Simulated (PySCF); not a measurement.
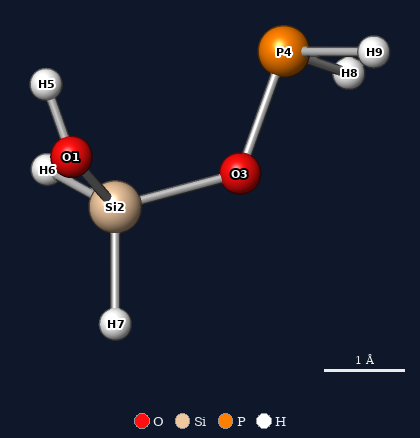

**Figure 1.** The structure (ball-and-stick view, seen at a tilt; atoms are numbered from 1 in the order of the input). Bond lengths as drawn: H–O 0.96 Å, H–P 1.42 Å, H–Si 1.47 to 1.49 Å, O–P 1.65 Å and O–Si 1.64 to 1.65 Å.

## Stability calculation, with input and output: SiPH₅O₂

The run: stability calculation of SiPH₅O₂. Method and program: revTPSS/6-31G**, RKS (PySCF 2.14.0).

The geometry comes from this level: PBE0-D4/def2-TZVP.

Log:
```
PySCF version 2.14.0

[INPUT] num. atoms = 9
[INPUT] num. electrons = 50
[INPUT] charge = 0
[INPUT] spin (= nelec alpha-beta = 2S) = 0
[INPUT] symmetry True subgroup None
[INPUT] Mole.unit = angstrom
[INPUT] Symbol           X                Y                Z      unit          X                Y                Z       unit  Magmom
[INPUT]  1 O      0.000000000000   0.000000000000   0.000000000000 AA    0.000000000000   0.000000000000   0.000000000000 Bohr   0.0
[INPUT]  2 Si     1.637187000000   0.000000000000   0.000000000000 AA    3.093835044698   0.000000000000   0.000000000000 Bohr   0.0
[INPUT]  3 O      2.271212142862   0.000000000000   1.520723897826 AA    4.291968920796   0.000000000000   2.873751677972 Bohr   0.0
[INPUT]  4 P      2.116812764383   1.207606501427   2.628627224477 AA    4.000196381668   2.282045553942   4.967385537838 Bohr   0.0
[INPUT]  5 H     -0.451999379801   0.836984545756   0.113983140621 AA   -0.854155036296   1.581671561973   0.215396918592 Bohr   0.0
[INPUT]  6 H      2.140383429999   1.199557482325  -0.718522167411 AA    4.044738484255   2.266835112266  -1.357810110835 Bohr   0.0
[INPUT]  7 H      2.065812687238  -1.269104035880  -0.613860570059 AA    3.903820203532  -2.398259051394  -1.160028356081 Bohr   0.0
[INPUT]  8 H      3.472095076013   1.279014077377   3.058916951243 AA    6.561308772116   2.416986315705   5.780515275639 Bohr   0.0
[INPUT]  9 H      1.744138873416   0.419852205504   3.754397823316 AA    3.295944793963   0.793405681197   7.094783648731 Bohr   0.0

nuclear repulsion = 233.152825557105
point group symmetry = C1
symmetry origin: [0. 0. 0.]
symmetry axis x: [1. 0. 0.]
symmetry axis y: [0. 1. 0.]
symmetry axis z: [0. 0. 1.]
num. orbitals of irrep A = 89
number of shells = 43
number of NR pGTOs = 191
number of NR cGTOs = 89
basis = 6-31g**
ecp = {}

******** <class 'pyscf.df.df_jk.DFRKS'> ********
method = DFRKS
initial guess = minao
damping factor = 0
level_shift factor = 0
DIIS = <class 'pyscf.scf.diis.CDIIS'>
diis_start_cycle = 1
diis_space = 8
diis_damp = 0
SCF conv_tol = 1e-09
SCF conv_tol_grad = None
SCF max_cycles = 50
direct_scf = False
XC library pyscf.dft.libxc version 7.0.0
    S. Lehtola, C. Steigemann, M. J.T. Oliveira, and M. A.L. Marques.,  SoftwareX 7, 1–5 (2018)
XC functionals = revtpss
    J. P. Perdew, A. Ruzsinszky, G. I. Csonka, L. A. Constantin, and J. Sun.,  Phys. Rev. Lett. 103, 026403 (2009)
    J. P. Perdew, A. Ruzsinszky, G. I. Csonka, L. A. Constantin, and J. Sun.,  Phys. Rev. Lett. 106, 179902 (2011)
    J. P. Perdew, A. Ruzsinszky, G. I. Csonka, L. A. Constantin, and J. Sun.,  Phys. Rev. Lett. 103, 026403 (2009)
    J. P. Perdew, A. Ruzsinszky, G. I. Csonka, L. A. Constantin, and J. Sun.,  Phys. Rev. Lett. 106, 179902 (2011)
radial grids:
    Treutler-Ahlrichs [JCP 102, 346 (1995); DOI:10.1063/1.469408] (M4) radial grids

becke partition: Becke, JCP 88, 2547 (1988); DOI:10.1063/1.454033
pruning grids: <function nwchem_prune>
grids dens level: 3
symmetrized grids: True
atomic radii adjust function: <function treutler_atomic_radii_adjust>
small_rho_cutoff = 0
Set gradient conv threshold to 3.16228e-05
Initial guess from minao.
tot grids = 115568
init E= -784.344623585148
  HOMO = -0.277151842515774  LUMO = -0.0782105194204061  gap/eV = 5.41347
cycle= 1 E= -783.895727194279  delta_E= 0.449  |g|= 1.04  |ddm|= 2.83
  HOMO = -0.0935412770214077  LUMO = 0.0128304335012737  gap/eV = 2.89452
cycle= 2 E= -783.094890615852  delta_E= 0.801  |g|= 2.19  |ddm|= 2.73
  HOMO = -0.222633961376039  LUMO = -0.0260092215630126  gap/eV = 5.35043
cycle= 3 E= -784.086991019927  delta_E= -0.992  |g|= 0.181  |ddm|= 2.24
  HOMO = -0.219525674336408  LUMO = -0.0243691158560879  gap/eV = 5.31048
cycle= 4 E= -784.089450776485  delta_E= -0.00246  |g|= 0.169  |ddm|= 0.328
  HOMO = -0.225396585884591  LUMO = -0.0271611393393942  gap/eV = 5.39426
cycle= 5 E= -784.095033477517  delta_E= -0.00558  |g|= 0.0246  |ddm|= 0.142
  HOMO = -0.223849846067678  LUMO = -0.0258834923465772  gap/eV = 5.38694
cycle= 6 E= -784.095199184902  delta_E= -0.000166  |g|= 0.00415  |ddm|= 0.0353
  HOMO = -0.223847111515073  LUMO = -0.0259083175851695  gap/eV = 5.38619
cycle= 7 E= -784.095204666439  delta_E= -5.48e-06  |g|= 0.000723  |ddm|= 0.00691
  HOMO = -0.223870115932193  LUMO = -0.0259329828103279  gap/eV = 5.38614
cycle= 8 E= -784.095204811115  delta_E= -1.45e-07  |g|= 0.00013  |ddm|= 0.00107
  HOMO = -0.22385883584458  LUMO = -0.0259230686487188  gap/eV = 5.38611
cycle= 9 E= -784.09520481647  delta_E= -5.35e-09  |g|= 2.29e-05  |ddm|= 0.000234
  HOMO = -0.223865678045575  LUMO = -0.0259283479319974  gap/eV = 5.38615
cycle= 10 E= -784.09520481664  delta_E= -1.71e-10  |g|= 5.27e-06  |ddm|= 4.41e-05
  HOMO = -0.223863638887091  LUMO = -0.0259266279269719  gap/eV = 5.38614
```

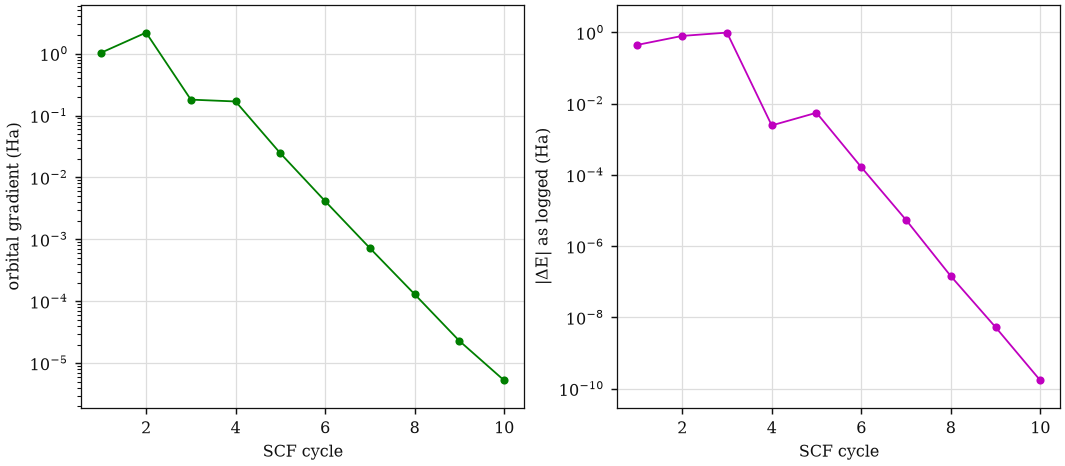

**Figure 2.** Convergence of the self-consistent field: orbital gradient and size of the energy change against the SCF cycle. The residual comes down, with one marked jump up, by a factor of about 2, at step 2.

```
Extra cycle  E= -784.095204816644  delta_E= -3.52e-12  |g|= 4.99e-06  |ddm|= 1.59e-05
converged SCF energy = -784.095204816644
total energy: -784.09520482 hartree
rhf_internal: lowest eigs of H = [2.50739966 2.51415551 2.52829926]
<class 'pyscf.df.df_jk.DFRKS'> wavefunction is stable in the internal stability analysis

WARN: QR decomposition removed 1 vectors.

rhf_real2complex: lowest eigs of H = [-3.16417393e-17  2.42898954e-01  2.45282180e-01]
<class 'pyscf.df.df_jk.DFRKS'> wavefunction is stable in the real -> complex stability analysis
rhf_external: lowest eigs of H = [0.13703244 0.16683175 0.22359368]
<class 'pyscf.df.df_jk.DFRKS'> wavefunction is stable in the RHF/RKS -> UHF/UKS stability analysis
stable: internal True external True
```

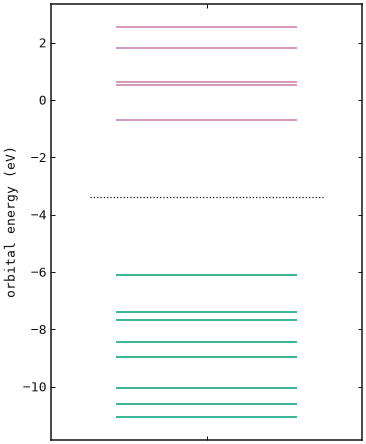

**Figure 3.** Orbital energies near the frontier; the dotted line parts filled from empty levels, and levels within 0.02 eV of each other stand side by side. Highest filled −6.09 eV, lowest empty −0.71 eV, 5.38 eV apart.

This output came from the following input.

Input (run.py):
```python
from pyscf import gto, dft

mol = gto.Mole()
mol.atom = '''
O
Si 1 1.637187
O 2 1.647601 1 112.63239
P 3 1.646087 2 125.81202 1 -64.77696
H 1 0.958039 2 118.15097 3 82.24499
H 2 1.486075 1 109.79207 5 -38.67617
H 2 1.473489 6 113.28507 3 -117.13562
H 4 1.423741 3 98.68026 2 -134.00822
H 4 1.423658 8 92.17492 3 99.1196
'''
mol.max_memory = 1860
mol.basis = '6-31g**'
mol.charge = 0
mol.symmetry = True
mol.verbose = 4
mol.build()

calc0 = dft.RKS(mol)
calc0.xc = 'revtpss'
calc0 = calc0.density_fit(auxbasis='def2-universal-jkfit')
calc0.kernel()

energy = calc0.e_tot
print(f'total energy: {energy:.8f} hartree')
mo_i, mo_e, stable_i, stable_e = calc0.stability(internal=True, external=True, return_status=True)
print('stable: internal', stable_i, 'external', stable_e)
```

Command:
```bash
OMP_NUM_THREADS=1 python run.py
```

Key numbers:

- outcome: converged
- total energy: −784.095205 hartree
- basis functions: 89
- SCF solution under orbital rotations: stable
- HOMO: −6.09 eV
- LUMO: −0.71 eV
- dipole moment: 1.42 D
- hardware: 1 thread of Intel Xeon @ 2.70GHz, 189 GiB of memory available, shared host
- wall time: 8 min
- peak memory: 0.63 GiB
